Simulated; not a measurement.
Geometry relaxation, with input and output: RuNCl₅O (charge −2)

The run: geometry relaxation of RuNCl₅O, charge −2. Method and program: RKS r2SCAN-D4/def2-SVPD.

The geometry: GFN2-xTB (ALPB water) start. Figures and captions count atoms from 1; the log counts them from 0 in places.

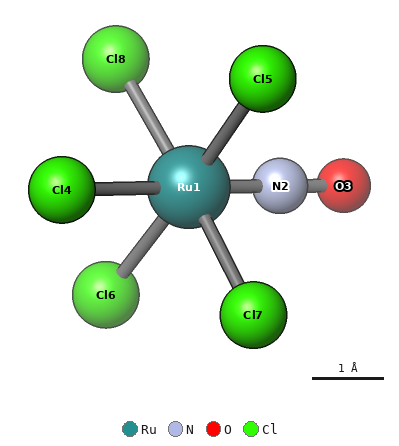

Figure 1. The starting structure (ball-and-stick view, seen at a tilt; atoms are numbered from 1 in the order of the input). Sticks mark near contacts. Bond lengths as drawn: Cl–Ru 2.32 to 2.39 Å, N–O 1.15 Å and N–Ru 1.66 Å.

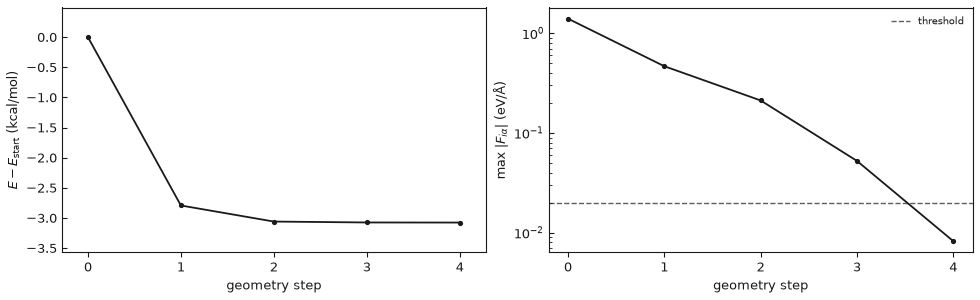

Figure 2. Progress of the relaxation, step by step (the first geometry is step 0 here and step 1 in the log).

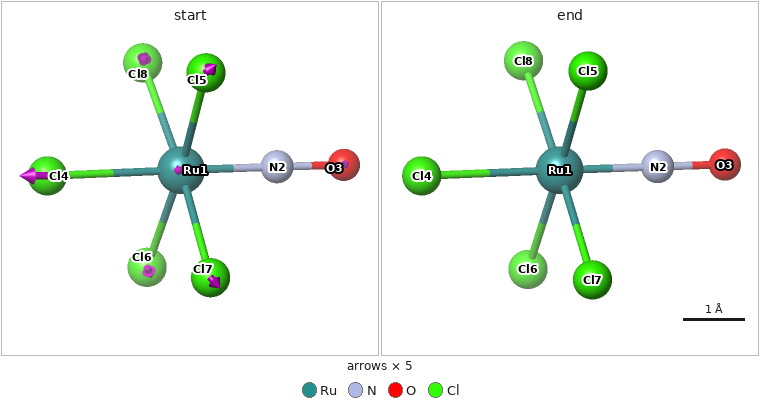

Figure 3. Before (left) and after (right) the relaxation, at one scale (ball-and-stick view, seen at a tilt). The pink arrows give the displacements, magnified 5 times. The largest move after the best rigid fit is that of Cl4, 0.098 Å. Largest moves by element: Cl 0.098 Å, Ru 0.027 Å, O 0.019 Å, N 0.009 Å. Among the contacts that change: Ru1–Cl4 2.318 → 2.389 Å, Ru1–Cl5 2.391 → 2.438 Å, Ru1–N2 1.661 → 1.697 Å, N2–O3 1.155 → 1.164 Å. Among the angles that change: Cl5–Ru1–Cl6 176.2° → 178.7°. The energy falls by 3.08 kcal/mol in 4 geometry steps. Largest force component: 1.4 eV/Å at the start, 0.0082 eV/Å at the end. (Atoms are counted from 1 in the order of the input.)

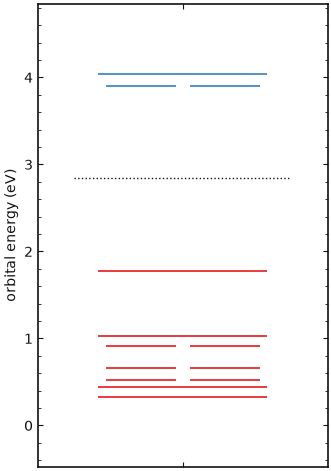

Figure 4. Orbital energies near the frontier; the dotted line parts filled from empty levels, and levels within 0.02 eV of each other stand side by side. Highest filled 1.78 eV, lowest empty 3.90 eV, 2.12 eV apart.

The input and output of the run follow.

### The input
```yaml
crystal:
  periodic: [false, false, false]
  atoms:
    - {symbol: Ru, position_ang: [-0.002450, -0.001150, -0.230330]}
    - {symbol: N, position_ang: [0.015310, -0.010740, 1.430630]}
    - {symbol: O, position_ang: [0.026540, -0.007170, 2.585080]}
    - {symbol: Cl, position_ang: [-0.031810, 0.029920, -2.547890]}
    - {symbol: Cl, position_ang: [2.385780, -0.026470, -0.337680]}
    - {symbol: Cl, position_ang: [-2.393260, 0.013330, -0.281020]}
    - {symbol: Cl, position_ang: [0.018860, 2.390670, -0.281190]}
    - {symbol: Cl, position_ang: [-0.018970, -2.388400, -0.337600]}
basis:
  gaussian: {orbitals: def2-SVPD}
total_charge: -2
hamiltonian: {xc: r2scan, dispersion: d4}
scf: {lower_state_search: "off"}
output: {orbitals: {seedname: orbitals}}
relax: {f_tol: 0.02, max_steps: 100}
```

Launch command:
```bash
dft run in.yaml --threads 4 --pin off --events-out ev --progress --plain --max-ram 8704MiB
```

### What the program printed
```
Functional definition: r2SCAN
  name "r2SCAN"
  cite "Furness, Kaplan, Ning, Perdew & Sun, J. Phys. Chem. Lett. 11, 8208 (2020) doi:10.1021/acs.jpclett.0c02405"
  cite "Furness, Kaplan, Ning, Perdew & Sun, J. Phys. Chem. Lett. 11, 9248 (2020) doi:10.1021/acs.jpclett.0c03077"
  parent r2scan
  parameter k0 = 0.174
  parameter k1 = 0.065
  parameter a1 = 4.9479
  exchange = r2scan_x(k0 = k0, k1 = k1, a1 = a1)
  correlation = r2scan_c
these checks for a lower state are left out or cut short: stability, starts, cluster_reference, orbital_swaps, neighbouring_geometries, increment
2052 factors; their error is unknown
mean field evaluation 1: about -68703.5765 eV, gradient 7.0e1 eV
mean field evaluation 2: about -68524.3706 eV, gradient 2.8e2 eV
mean field evaluation 4: about -68712.6409 eV, gradient 2.9e1 eV
mean field evaluation 8: about -68714.1759 eV, gradient 3.8e-1 eV
mean field evaluation 16: about -68714.1009 eV, gradient 8.8e-4 eV
mean field -68714.10090035 eV, -2525.1966319974 hartree, gradient 1.3e-6 eV, S^2 0.000000; 0 other end points of the search recorded, 0 dependent functions left out
the calculation of the forces begins
reference -68714.10091618 eV, -2525.1966325791 hartree; 59, 59 occupied and 153, 153 virtual orbitals, 2052 factors
relax step   1: F+E_penalty+E_count = -68714.23926211 eV  Δ(F+E_penalty+E_count) = +0.000e0 eV  max|allowed force component| = 1.403e0 eV/Å  Δτ_max = 0.0000 Å  (21 SCF iters, accepted)
these checks for a lower state are left out or cut short: stability, starts, cluster_reference, orbital_swaps, neighbouring_geometries, increment
2052 factors; their error is unknown
mean field evaluation 32: about -68714.2241 eV, gradient 1.5e-6 eV
mean field -68714.22406538 eV, -2525.2011582286 hartree, gradient 1.5e-6 eV, S^2 0.000000; 0 other end points of the search recorded, 0 dependent functions left out
the calculation of the forces begins
reference -68714.22408167 eV, -2525.2011588273 hartree; 59, 59 occupied and 153, 153 virtual orbitals, 2052 factors
relax step   2: F+E_penalty+E_count = -68714.36033696 eV  Δ(F+E_penalty+E_count) = -1.211e-1 eV  max|allowed force component| = 4.675e-1 eV/Å  Δτ_max = 0.1334 Å  (31 SCF iters, accepted)
these checks for a lower state are left out or cut short: stability, starts, cluster_reference, orbital_swaps, neighbouring_geometries, increment
2052 factors; their error is unknown
mean field -68714.23557197 eV, -2525.2015810882 hartree, gradient 3.1e-6 eV, S^2 0.000000; 0 other end points of the search recorded, 0 dependent functions left out
the calculation of the forces begins
reference -68714.23558825 eV, -2525.2015816866 hartree; 59, 59 occupied and 153, 153 virtual orbitals, 2052 factors
relax step   3: F+E_penalty+E_count = -68714.37189907 eV  Δ(F+E_penalty+E_count) = -1.156e-2 eV  max|allowed force component| = 2.120e-1 eV/Å  Δτ_max = 0.0353 Å  (23 SCF iters, accepted)
these checks for a lower state are left out or cut short: stability, starts, cluster_reference, orbital_swaps, neighbouring_geometries, increment
2052 factors; their error is unknown
mean field -68714.23618834 eV, -2525.2016037392 hartree, gradient 1.4e-6 eV, S^2 0.000000; 0 other end points of the search recorded, 0 dependent functions left out
the calculation of the forces begins
reference -68714.23620461 eV, -2525.2016043371 hartree; 59, 59 occupied and 153, 153 virtual orbitals, 2052 factors
relax step   4: F+E_penalty+E_count = -68714.37255896 eV  Δ(F+E_penalty+E_count) = -6.599e-4 eV  max|allowed force component| = 5.249e-2 eV/Å  Δτ_max = 0.0040 Å  (26 SCF iters, accepted)
these checks for a lower state are left out or cut short: stability, starts, cluster_reference, orbital_swaps, neighbouring_geometries, increment
2052 factors; their error is unknown
mean field -68714.23622796 eV, -2525.2016051954 hartree, gradient 1.4e-6 eV, S^2 0.000000; 0 other end points of the search recorded, 0 dependent functions left out
the calculation of the forces begins
reference -68714.23624423 eV, -2525.2016057932 hartree; 59, 59 occupied and 153, 153 virtual orbitals, 2052 factors
relax step   5: F+E_penalty+E_count = -68714.37261980 eV  Δ(F+E_penalty+E_count) = -6.084e-5 eV  max|allowed force component| = 8.221e-3 eV/Å  Δτ_max = 0.0018 Å  (27 SCF iters, accepted)
Total energy: -68714.37263607 eV, -2525.2066181008 hartree
Atom 0 at    -0.002413    -0.000763    -0.257595 Å, force    -0.001808    -0.000404     0.002474 eV/Å
Atom 1 at     0.016249    -0.012849     1.439035 Å, force     0.002226     0.008221     0.002601 eV/Å
Atom 2 at     0.028060    -0.012733     2.603068 Å, force    -0.000155    -0.006944    -0.003671 eV/Å
Atom 3 at    -0.030697     0.027587    -2.646235 Å, force     0.000190    -0.000867    -0.001885 eV/Å
Atom 4 at     2.434465    -0.020298    -0.313461 Å, force    -0.001105    -0.000301     0.000739 eV/Å
Atom 5 at    -2.440069     0.018870    -0.255635 Å, force     0.000097    -0.000119    -0.000476 eV/Å
Atom 6 at     0.017179     2.437360    -0.258005 Å, force     0.000174    -0.000419    -0.000672 eV/Å
Atom 7 at    -0.022774    -2.437184    -0.311171 Å, force     0.000381     0.000832     0.000890 eV/Å
Dipole moment:     0.007796    -0.007296     0.673269 e Å
Checks for a lower state left out: stability, starts, cluster_reference, orbital_swaps, neighbouring_geometries, increment
```

### Trajectory as extended XYZ (Å, eV, eV/Å), 5 frames, from step=1 to step=5
```
8
Properties=species:S:1:pos:R:3:forces:R:3 step=1 energy=-68714.23926
Ru   -0.0024   -0.0011   -0.2303   -0.0118   0.0008  -1.4032
N     0.0153   -0.0107    1.4306    0.0145  -0.0155   0.7158
O     0.0265   -0.0072    2.5851    0.0113  -0.0017   1.3300
Cl   -0.0318    0.0299   -2.5479   -0.0096   0.0111  -1.0526
Cl    2.3858   -0.0265   -0.3377    0.5036   0.0069   0.0958
Cl   -2.3933    0.0133   -0.2810   -0.4988   0.0118   0.1092
Cl    0.0189    2.3907   -0.2812    0.0010   0.4942   0.1067
Cl   -0.0190   -2.3884   -0.3376   -0.0103  -0.5076   0.0984
8
Properties=species:S:1:pos:R:3:forces:R:3 step=2 energy=-68714.36034
Ru   -0.0020   -0.0022   -0.2818   -0.0107   0.0176   0.0642
N     0.0166   -0.0142    1.4080    0.0054   0.0153   0.4675
O     0.0281   -0.0125    2.5739   -0.0020  -0.0112  -0.2877
Cl   -0.0297    0.0272   -2.6812    0.0005  -0.0035   0.1294
Cl    2.4426   -0.0164   -0.2839   -0.0343  -0.0100  -0.0918
Cl   -2.4464    0.0211   -0.2255    0.0326  -0.0067  -0.0949
Cl    0.0163    2.4429   -0.2282    0.0020  -0.0338  -0.0934
Cl   -0.0255   -2.4460   -0.2812    0.0064   0.0324  -0.0934
8
Properties=species:S:1:pos:R:3:forces:R:3 step=3 energy=-68714.37190
Ru   -0.0028   -0.0005   -0.2555    0.0009  -0.0059  -0.2120
N     0.0166   -0.0132    1.4369   -0.0051   0.0179   0.1545
O     0.0287   -0.0125    2.6008    0.0030  -0.0109   0.0245
Cl   -0.0308    0.0278   -2.6460   -0.0002   0.0002   0.0056
Cl    2.4378   -0.0213   -0.3125   -0.0377   0.0023   0.0067
Cl   -2.4444    0.0185   -0.2556    0.0409   0.0007   0.0071
Cl    0.0172    2.4417   -0.2575   -0.0007  -0.0414   0.0065
Cl   -0.0223   -2.4406   -0.3106   -0.0011   0.0371   0.0071
8
Properties=species:S:1:pos:R:3:forces:R:3 step=4 energy=-68714.37256
Ru   -0.0028   -0.0005   -0.2575    0.0039  -0.0079   0.0525
N     0.0167   -0.0132    1.4406   -0.0072   0.0190  -0.0361
O     0.0287   -0.0126    2.6048    0.0025  -0.0105  -0.0232
Cl   -0.0307    0.0277   -2.6458   -0.0002   0.0003   0.0001
Cl    2.4341   -0.0212   -0.3139   -0.0015   0.0021   0.0011
Cl   -2.4408    0.0185   -0.2571    0.0045   0.0011   0.0024
Cl    0.0171    2.4381   -0.2590   -0.0005  -0.0050   0.0018
Cl   -0.0223   -2.4369   -0.3120   -0.0014   0.0010   0.0015
8
Properties=species:S:1:pos:R:3:forces:R:3 step=5 energy=-68714.37262
Ru   -0.0024   -0.0008   -0.2576   -0.0018  -0.0004   0.0025
N     0.0162   -0.0128    1.4390    0.0022   0.0082   0.0026
O     0.0281   -0.0127    2.6031   -0.0002  -0.0069  -0.0037
Cl   -0.0307    0.0276   -2.6462    0.0002  -0.0009  -0.0019
Cl    2.4345   -0.0203   -0.3135   -0.0011  -0.0003   0.0007
Cl   -2.4401    0.0189   -0.2556    0.0001  -0.0001  -0.0005
Cl    0.0172    2.4374   -0.2580    0.0002  -0.0004  -0.0007
Cl   -0.0228   -2.4372   -0.3112    0.0004   0.0008   0.0009
```

### Summary

```json
{"quantity": "outcome", "value": "converged"}
{"quantity": "total energy", "value": "−68714.3726 eV"}
{"quantity": "mean-field energy", "value": "−68714.2362 eV"}
{"quantity": "dispersion energy", "value": "−0.1364 eV"}
{"quantity": "HOMO", "value": "1.78 eV"}
{"quantity": "LUMO", "value": "3.90 eV"}
{"quantity": "largest force (length of the vector) at the end", "value": "0.009 eV/Å"}
{"quantity": "hardware", "value": "4 threads of Arm Neoverse N1, 15 GiB of memory available, shared host"}
{"quantity": "wall time", "value": "60 s (CPU time 3.8 min)"}
{"quantity": "peak memory", "value": "0.44 GiB"}
```

### Remarks

A multiply charged ion in the gas phase: its levels are not those in solution or in a crystal. The highest filled orbital lies above zero: either the extra electron isn't bound at this level, or the self-interaction error of the functional lifts the level.
